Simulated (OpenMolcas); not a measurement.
# HF/def2-SVPD run of AsH3 (arsine)

Aim: the energy change on altering one bond length of AsH3 (arsine) at HF/def2-SVPD, from 2 runs. 

The results are computed with OpenMolcas 26.06.

**Measured values to compare with.**

NIST CCCBDB quotes, for the gas: dipole moment 0.2 D.

The results are compared with them further down.

## 1. The structure to begin with

AsH3 has 4 atoms, charge 0, and is taken as a singlet. SMILES: `[AsH3]`. The shape is that of a PBE0-D4/def2-TZVP optimisation.

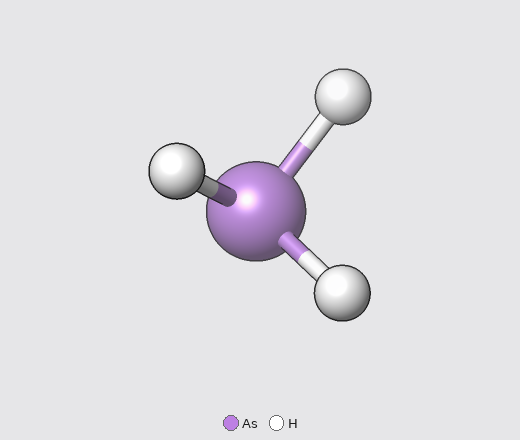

The structure, seen from a chosen angle (arsenic purple, hydrogen white).

## 2. A single-point energy at HF/def2-SVPD

mol.xyz reads:

```xyz
4

As    -0.215800     0.487600    -0.346000
H      0.349900     0.630300     1.059400
H     -1.068000    -0.705500     0.061100
H      0.933900    -0.412500    -0.774500
```

job.input reads:

```
&GATEWAY
 BasLib
 $CurrDir
 Coord
 mol.xyz
 Basis
 def2-SVPD
 Group
 NoSym

&SEWARD

&SCF
 PrOrbitals
 0
```

The basis set def2-SVPD is read from a file made from the Basis Set Exchange's data (not shown).

The run is started by

```sh
$ export MOLCAS_MEM=1860
$ pymolcas job.input > job.log
```

The program printed:

```text
--- Start Module: gateway ---
[...]
--- Stop Module: gateway /rc=_RC_ALL_IS_WELL_ ---
--- Start Module: seward ---
[...]
      Basis functions           62
--- Stop Module: seward /rc=_RC_ALL_IS_WELL_ ---
--- Start Module: scf ---
[...]
       Convergence after   9 Iterations
[...]
::    Total SCF energy                              -2235.6521474859
[...]
      Total spin, S                                     0.0000000000
[...]
      Total electronic charge=   36.000000
      Total            charge=   -0.000000
[...]
      Dipole Moment (debye):
      Origin of the operator (angstrom)=   -0.2046    0.4624   -0.3281
                   X=  1.2672E-01               Y= -2.8646E-01               Z=  2.0325E-01           Total=  3.7340E-01
      Quadrupole Moment (debye*angstrom):
[...]
--- Stop Module: scf /rc=_RC_ALL_IS_WELL_ ---
[...]
```

It took 2.1 s on 1 thread of Arm Neoverse V2, shared host; peak memory 0.4 GiB.

## 3. The distorted shape at the same level

mol.xyz reads:

```xyz
4

As    -0.781510     0.344897    -1.751425
H      0.349900     0.630300     1.059400
H     -1.633710    -0.848203    -1.344325
H      0.368190    -0.555203    -2.179925
```

job.inp reads:

```
* AsH3 Hartree-Fock

&GATEWAY
  BASLIB = $CurrDir
  COORD = mol.xyz
  BASIS = def2-SVPD
  GROUP = NoSym

&SEWARD

&SCF
  PRORBITALS = 0
```

The basis set def2-SVPD is read from a file made from the Basis Set Exchange's data (not shown).

The run is started by

```sh
$ export MOLCAS_MEM=1860
$ pymolcas job.inp > job.log
```

The program printed:

```text
--- Start Module: gateway ---
[...]
--- Stop Module: gateway /rc=_RC_ALL_IS_WELL_ ---
--- Start Module: seward ---
[...]
      Basis functions           62
--- Stop Module: seward /rc=_RC_ALL_IS_WELL_ ---
--- Start Module: scf ---
[...]
       Convergence after  12 Iterations
[...]
::    Total SCF energy                              -2235.4851347599
[...]
      Total spin, S                                     0.0000000000
[...]
      Total electronic charge=   36.000000
      Total            charge=   -0.000000
[...]
      Dipole Moment (debye):
      Origin of the operator (angstrom)=   -0.7630    0.3215   -1.7154
                   X= -9.6924E-01               Y= -8.1408E-01               Z= -2.6076E+00           Total=  2.8985E+00
      Quadrupole Moment (debye*angstrom):
[...]
--- Stop Module: scf /rc=_RC_ALL_IS_WELL_ ---
[...]
```

It took 2.2 s on 1 thread of Arm Neoverse V2, shared host; peak memory 0.4 GiB.

## 4. Outcome

Level: HF/def2-SVPD.

```
                                                          quantity           value
                                         first shape: total energy  -2235.65215 Eh
                                        first shape: dipole moment          0.37 D
                                          first shape: HOMO energy       -10.35 eV
                                          first shape: LUMO energy         2.61 eV
                                        first shape: HOMO–LUMO gap        12.96 eV
                                     distorted shape: total energy  -2235.48513 Eh
                                    distorted shape: dipole moment          2.90 D
                                      distorted shape: HOMO energy        -8.29 eV
                                      distorted shape: LUMO energy        -1.23 eV
                                    distorted shape: HOMO–LUMO gap         7.07 eV
energy change with the As1–H2 bond stretched from 1.522 to 3.043 Å        4.545 eV
```

One bond (distorted shape) is far stretched, which a spin-restricted single reference describes badly; a broken-symmetry solution may lie lower. With the As1–H2 bond stretched from 1.522 to 3.043 Å the energy rises by 4.54 eV (438 kJ/mol). The first shape isn't relaxed at this level, so the change isn't measured from a minimum. A restricted reference can't describe the breaking bond well at this length. The measured dipole moment is 0.20 D (NIST CCCBDB); the computed value is 0.17 D (87 %) too high. Mulliken charges (distorted shape) run from -0.19 on H2 to +0.20 on As1; in a basis this large or diffuse they mean little.
